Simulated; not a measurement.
**A T-TaS2 monolayer in a cell of 2 units: does it distort?**

Aim: test whether a periodic distortion survives relaxation in a T-TaS2 monolayer in a cell of 2 units, and see what it does to the bands. Spin–orbit coupling is left out of the bands unless a step names it.

Method: DFT, PBEsol, plane-wave PAW, default files, scalar-relativistic.

## 1. The structure

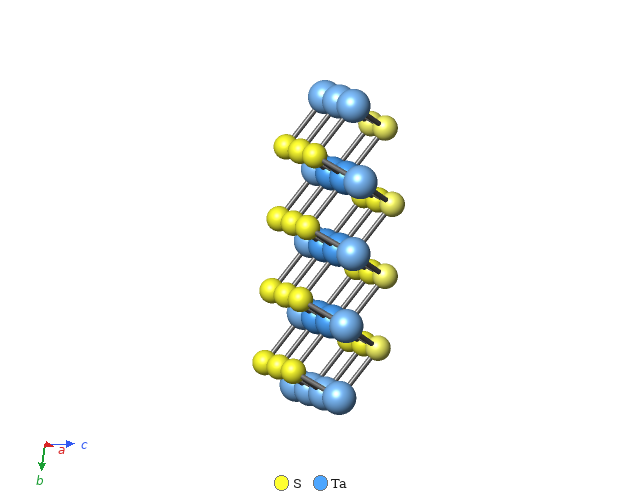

The cell as given, from the side, with the c axis across the page (sulfur yellow, tantalum blue). 2×3×1 cells are drawn. Some periodic images of atoms are drawn too.

The cell holds 3 atoms: 2 S and 1 Ta. Cell: a = 3.320 Å, b = 3.320 Å, c = 18.048 Å, α = 90.0°, β = 90.0°, γ = 120.0°. It derives from TaS2. How the cell was made: sheets cut from a layered crystal; 1 sheet. Regions: L1, 1 atom (1 S); L2, 1 atom (1 Ta); L3, 1 atom (1 S). Vacuum lies along c.

## 2. The plain sheet

The plain sheet, as typed and not relaxed, is the reference.

Input file input.yaml:

```yaml
crystal:
  lattice:
    - [3.32, 0.0, 0.0]
    - [-1.66, 2.875204341, 0.0]
    - [0.0, 0.0, 18.0483333334]
  atoms:
    - { symbol: S, position: [0.333333333, 0.666666667, 0.584449164] }
    - { symbol: Ta, position: [0.666666667, 0.333333333, 0.5] }
    - { symbol: S, position: [0.0, 0.0, 0.415550836] }
kpoints:
  mp_grid: { grid: [18, 18, 1] }
  band_path:
    path:
      - [0.3333333333333, 0.3333333333333, 0.0]
      - [0.0, 0.0, 0.0]
      - [0.5, 0.0, 0.0]
      - [0.3333333333333, 0.3333333333333, 0.0]
    npoints: 20
scf:
  occupations: { method: fermi_dirac, width: 0.02 }
  n_extra_bands: 8
hamiltonian:
  xc: pbesol
  pseudopotentials: { kind: paw }
output:
  forces: true
  write_potential: true
  volumetric_format: []
  dos:
    projected: true
    de: 0.05
    e_range: [-30, 12]
    method: { smearing: { sigma: 0.08, scheme: gaussian } }
  fatbands: true
```

Command:

```sh
$ dft run input.yaml --threads 4 --pin off --max-ram 12288MiB --backend cpu --events-out ev --progress --plain --runs-dir out
```

Numbers of over 12 decimals in the logs are rounded to 6 here.

The log of the run:

```text
scf.n_extra_bands = 8 over 13 filled bands (N_el = 25.0): the run solves 21 bands
Engine: dft, aarch64-unknown-linux-gnu
Pseudopotentials: kind: paw
Pseudopotential: S, paw, valence charge 6, recommended cutoff 420 eV (normal), S.paw
Pseudopotential: Ta, paw, valence charge 13, recommended cutoff 420 eV (normal), Ta.paw
Functional definition: PBEsol
  exchange = pbesol_x
  correlation = pbesol_c
Crystal: 3 atoms, lattice volume = 172.284 Å³
Basis set: ecut = 420 eV, 3421 PW (Γ), exchange–correlation on 48×48×250 points (8 copies of the dense FFT grid, shifted against one another)
Bands: 21, of which v1, the nominal top of the filled ones, is band 13 counted from 1 (12 counted from 0)
Symmetry: 12 space group operations
Space group: P-3m1 (ITA 164), of the structure as read, at distance tolerance 5.6e-5 Å
k-points: 37 of 324
Non-local potential: S, projectors of the file, l = 0: 2, l = 1: 2, l = 2: 2
Non-local potential: Ta, projectors of the file, l = 0: 3, l = 1: 2, l = 2: 2, l = 3: 1
PAW form: soft (Blöchl's): semilocal exchange-correlation on the pseudo side does not see the compensation charge
PAW frozen core: S, regenerated for the run's functional, and the local potential with it (the file was generated under x = pbe(κ = 0.804, μ = 0.219515), c = pbe(β = 0.066725))
PAW frozen core: Ta, regenerated for the run's functional, and the local potential with it (the file was generated under x = pbe(κ = 0.804, μ = 0.219515), c = pbe(β = 0.066725))
PAW one-centre angular grid: S, 110 points (default); XC on 64 Gauss nodes
PAW one-centre angular grid: Ta, 590 points (default); XC on 64 Gauss nodes
Initial density: superposition of atomic densities (neutral atoms: chi_scale 0, normalization atom), corrected by the library's trained network
Initial wavefunctions: pseudopotential atomic-orbital guess
Functional: x = pbesol(κ = 0.804, μ = 0.123457), c = pbesol(β = 0.046)
SCF iter   1: F=—  HF=-11579.525808 eV  |F-HF|=—  |Δ(HF+E_count)|=         —  Δρ=3.90e-3  dr2=5.89e-2  ethr=1.77e-3  ⟨swp⟩=9.2  Hψ=5445  notcnv=0  defer=3
preconditioner: auto → LDOS  [insulator: Δε(μ)=0.117 eV  Ē_g=10.646 eV  σ=0.020 eV  W_gap=0.76  n_scr=10 (ndim 8)  ℏωp=11.7 eV  f_vac=0.634  D(μ)=0.79/eV (n_scr^D=4)  ε∞_Penn≈2.2  β→1.0]
SCF iter   2: F=—  HF=-11579.522474 eV  |F-HF|=—  |Δ(HF+E_count)|=   3.33e-3  Δρ=3.09e-3  dr2=3.70e-2  ethr=2.36e-4  ⟨swp⟩=3.0  Hψ=1633  notcnv=0  defer=126
SCF iter   3: F=—  HF=-11579.515375 eV  |F-HF|=—  |Δ(HF+E_count)|=   7.10e-3  Δρ=3.67e-4  dr2=6.23e-4  ethr=1.48e-4  ⟨swp⟩=2.1  Hψ=1061  notcnv=0  defer=126
SCF iter   4: F=—  HF=-11579.515387 eV  |F-HF|=—  |Δ(HF+E_count)|=   1.21e-5  Δρ=1.16e-4  dr2=4.62e-5  ethr=2.49e-6  ⟨swp⟩=2.1  Hψ=1012  notcnv=0  defer=126
SCF iter   5: F=—  HF=-11579.515282 eV  |F-HF|=—  |Δ(HF+E_count)|=   1.05e-4  Δρ=2.25e-5  dr2=4.47e-7  ethr=1.85e-7  ⟨swp⟩=2.0  Hψ=974  notcnv=0  defer=126
SCF iter   6: F=-11579.515283 eV  HF=-11579.515283 eV  |F-HF|=1.02e-7  |Δ(HF+E_count)|=   1.22e-6  Δρ=4.72e-6  dr2=3.22e-8  ethr=4.00e-10  ⟨swp⟩=20.4  Hψ=7281  notcnv=0
SCF 1 converged in 6 iterations: F = -11579.515283 eV  dr2 = 3.22e-8
  greatest PAW one-centre occupation: 1.000 electrons in one spin orbital (limit 2), on the Ta atom at site 1 (counted from 0), in its partial waves of l = 0
NSCF: frozen V_eff on 61 k-points
WARN: The input density's exchange-correlation potential varies sharply where the density is thin. Do not read a vacuum level from v_tot or v_xc, or from such a field of the output density. On a cell that repeats whose density bears no net charge and no dipole along the vacuum's axis use v_es (v_loc + v_h of the components); under efield.dipole_correction with no amplitude use v_es + v_field, which holds any external [...]
SCF converged after 6 iterations
Free energy (F): -11579.515283 eV
Harris-Foulkes:  -11579.515283 eV  (|F-HF|=1.02e-7)
Internal energy: -11579.514180 eV  (E = F + TS)
E sigma→0 (E₀):  -11579.514732 eV
Entropy (-TS):   -0.001103 eV (-0.368 meV/atom)
Fermi energy:    0.077503 eV
--- Per-component energies (eV) ---
  E_band       = -447.977296
  E_kinetic    = 581.062762
  E_local      = -11594.987821  (includes V_loc(G=0)·N_el)
  E_nonlocal   = 74.410812
  E_hartree    = 5498.168529
  E_xc         = -409.942288
  E_vxc        = -379.400838  (∫ρ·V_xc dr)
  E_paw        = -9441.019712  (= ΣΔE_a)
  E_vpaw       = -125.411310  (= ΣTr[D̂ρ^β])
  E_aug_tail   = 0.000143  (compensation charges beyond the density's cutoff)
  E_ewald      = 3712.455850
  E_core_change = 0.337545  (= ΣΔE_core)
  E_smearing   = -0.001103  (= −TS)
  E_closure    = 0.000000  (closes the sum)
  Σ components = -11579.515283   (vs F -11579.515283, Δ=0.00e0)
--- Forces (eV/Å), atoms counted from 1 ---
  atom   1  S      0.00000000     0.00000000     0.19289408
  atom   2  Ta    -0.00000000    -0.00000000     0.00000000
  atom   3  S     -0.00000000     0.00000000    -0.19289408
  max |Σ_I F_I| component: 2.78e-17 eV/Å
--- Band table (eV; the first three rows and the last of 37) ---
  k-point 0: bands = [... 9 lower, -2.5771, -0.5302, -0.5302, 0.2230, 0.2230, 0.4633, 4.2602, 4.2602, ... 4 higher]
  k-point 1: bands = [... 9 lower, -2.4168, -0.9973, -0.7853, 0.2887, 0.4910, 0.6431, 4.0624, 4.2403, ... 4 higher]
  k-point 2: bands = [... 9 lower, -2.1538, -1.8253, -1.1904, 0.1858, 0.9320, 0.9978, 3.7140, 4.2068, ... 4 higher]
  k-point 36: bands = [... 9 lower, -3.5341, -3.5341, -3.3907, 1.5756, 1.7892, 1.7892, 4.6198, 4.6198, ... 4 higher]
```

It took 5 s on 4 threads of Arm Neoverse V1, shared host; peak memory 0.49 GiB.

In the SCF lines HF is the Harris–Foulkes energy and dr2 the Hartree energy of the density residual, in eV; the loop may stop once dr2 is under the threshold and the program's other checks hold. Hψ counts applications of the Hamiltonian.

This run has no spin polarisation although its electron count is odd.

Numbers from this step:

```
free energy                                    : -11579.5153 eV
energy at zero smearing                        : -11579.5147 eV
smearing term TS                               : 0.001103 eV
Fermi energy                                   : 0.07750 eV
symmetry operations                            : 12
zero of energy                                 : Fermi level
share of occupied states in no projected shell : 0.0116 of the occupied states in the window
DOS at the Fermi level                         : 1.069 states/eV/cell
work function, upper face                      : 5.099 eV
work function, lower face                      : 5.099 eV
```

Electronic bands along the path, in eV, zero at the Fermi level; # counts the bands kept:

```
point     #2     #3     #4     #5     #6    #7    #8
    K  -5.37  -3.61  -3.61  -3.47   1.50  1.71  1.71
    Γ  -3.85  -2.65  -0.61  -0.61   0.15  0.15  0.39
    M  -4.40  -3.90  -2.80  -1.87  -1.15  2.67  3.26
    K  -5.37  -3.61  -3.61  -3.47   1.50  1.71  1.71
```

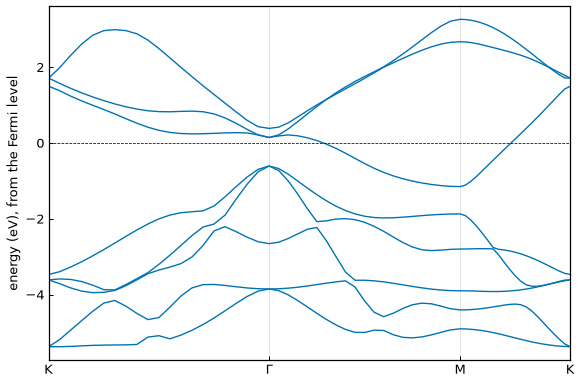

Electronic bands along the path.

This run's widths, added to any smearing of the DOS itself: Gaussian 0.6 eV, Lorentzian 0.05 eV plus 0.08 an eV of depth. The intensity by binding energy, zero at the Fermi level; values in % of the maximum within 13 eV:

```
binding energy (eV)  21.2 eV  60 eV  1253.6 eV  1486.7 eV  8047.8 eV
                  0     29.4   22.1       26.2       27.2       30.2
                  2     38.5   51.0       41.9       40.0       29.4
                  4     97.8   97.9       97.9       97.9       94.0
                  6     37.8   39.4       40.5       40.5       42.4
                  8     2.58   3.28       3.85       3.87       4.38
                 10    0.751   2.48       4.00       4.05       5.26
                 12        -   13.7       25.7       26.1       35.3
                 14        -   19.2       36.7       37.4       53.2
                 16        -   2.49       4.70       4.79       6.87
```

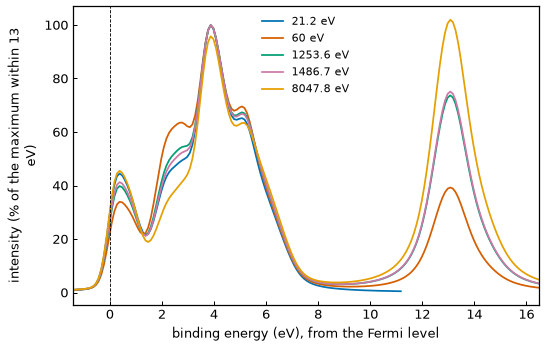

Intensity, plotted against binding energy.

Maxima picked by a test of local sharpness, so broad peaks and shoulders can be missing; peaks within 0.45 eV of a curve's cut are left out. Valence peaks, by row:

```csv
photon energy (eV),binding energy (eV),height (% of the maximum within 13 eV),main shell,its share (%)
21.2,5.05,65.19,Ta 5d,67.62
21.2,3.9,100,Ta 5d,72.58
21.2,0.4,44.47,Ta 5d,89.45
60,13.1,39.27,S 3s,73.36
60,5.1,69.55,S 3p,57.64
60,3.9,100,S 3p,52.2
60,2.75,63.59,S 3p,73.07
60,0.4,33.99,Ta 5d,72.63
1254,13.1,73.69,S 3s,80.92
1254,5.1,67.38,Ta 5d,54.53
1254,3.9,100,Ta 5d,60.43
1254,0.4,39.84,Ta 5d,83.14
1487,13.1,75.12,S 3s,80.18
1487,5.1,66.82,Ta 5d,58.44
1487,3.9,100,Ta 5d,64.24
1487,0.4,41.29,Ta 5d,85.26
8048,13.1,102,S 3s,80.18
8048,5.15,63.48,Ta 5d,72.94
8048,3.9,95.88,Ta 5d,79.65
8048,0.35,45.48,Ta 5d,92.24
```

From the Fermi level. Table of planar mean, electrostatic potential by z:

```
z (Å)  planar mean, electrostatic potential (eV)
    0                                       5.10
    1                                       5.10
    2                                       5.10
    3                                       5.10
    4                                       5.10
    5                                       5.08
    6                                       4.70
    7                                      -3.37
    8                                      -7.55
    9                                      -16.8
   10                                      -7.46
   11                                      -4.11
   12                                       4.65
   13                                       5.08
   14                                       5.10
   15                                       5.10
   16                                       5.10
   17                                       5.10
```

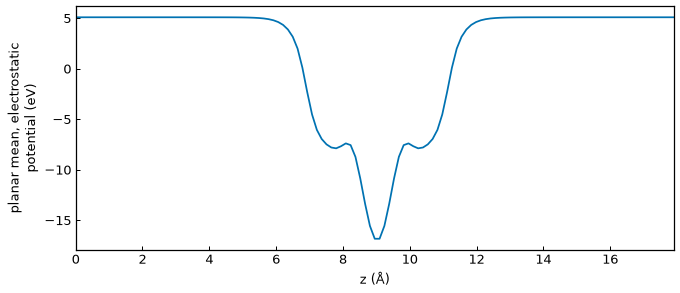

Planar mean, electrostatic potential against z.

Recipe: projected DOS times atomic cross section and asymmetry factor (unpolarised light, 45° from the beam), occupied states only, Fermi edge at 77 K, a Lorentzian width of 0.05 eV growing by 0.08 eV per eV of binding energy, and a resolution of 0.6 eV. Each atom is damped by exp[−depth/(λ cos θ)], θ = 60° from the normal, λ from the universal curve. The files freeze Ta 4f, so the spectra stop above those lines. Curves are cut 10 eV under the photon energy, above any shell that the free atom's threshold puts out of reach, or at the lower edge of the window: 11.2 eV at 21.2 eV, 16.5 eV at 60 eV, 16.5 eV at 1253.6 eV, 16.5 eV at 1486.7 eV and 16.5 eV at 8047.8 eV. Matrix elements of the solid and inelastic losses aren't modelled, nor non-dipole terms, which matter above 3 keV.

How the area divides among the shells (%):

```
shell  21.2 eV  60 eV  1253.6 eV  1486.7 eV  8047.8 eV
 S 3s      0.0   16.6       29.8       30.1       37.4
 S 3p     30.7   45.8       25.5       22.5        6.7
Ta 6s      0.0    0.2        1.1        1.2        4.9
Ta 5d     69.1   37.3       43.3       46.0       50.1
```

Cross sections used, in Mb an electron:

| shell | 21.2 eV | 60 eV | 1253.6 eV | 1486.7 eV | 8047.8 eV |
| --- | --- | --- | --- | --- | --- |
| S 3s | - | 0.19 | 0.0014 | 9.8e-4 | 1.5e-5 |
| S 3p | 1.1 | 0.18 | 4.3e-4 | 2.5e-4 | 8.4e-7 |
| Ta 6s | 0.025 | 0.013 | 3.0e-4 | 2.3e-4 | 1.1e-5 |
| Ta 5d | 5.2 | 0.43 | 0.0017 | 0.0012 | 1.6e-5 |

At the Fermi level the DOS is 1.07 states/eV a cell, and on the broadened curves Ta 5d holds 68 % of the total there.

(Continued in part 2 of 4.)

[Logs are printed without paths, hosts, clocks, repeated set-up lines and the standing remarks that a program may print on its own settings, such as how far it seeks lower states.]

[Hosts, paths, dates, database ids (printed as entryN), source tags and the programs' standing remarks are cut or masked in the printed files.]

[Maps of the electrostatic potential energy from the program leave out the sawtooth potential of an applied field or a dipole correction, so their vacuum need not be flat; work functions include it.]
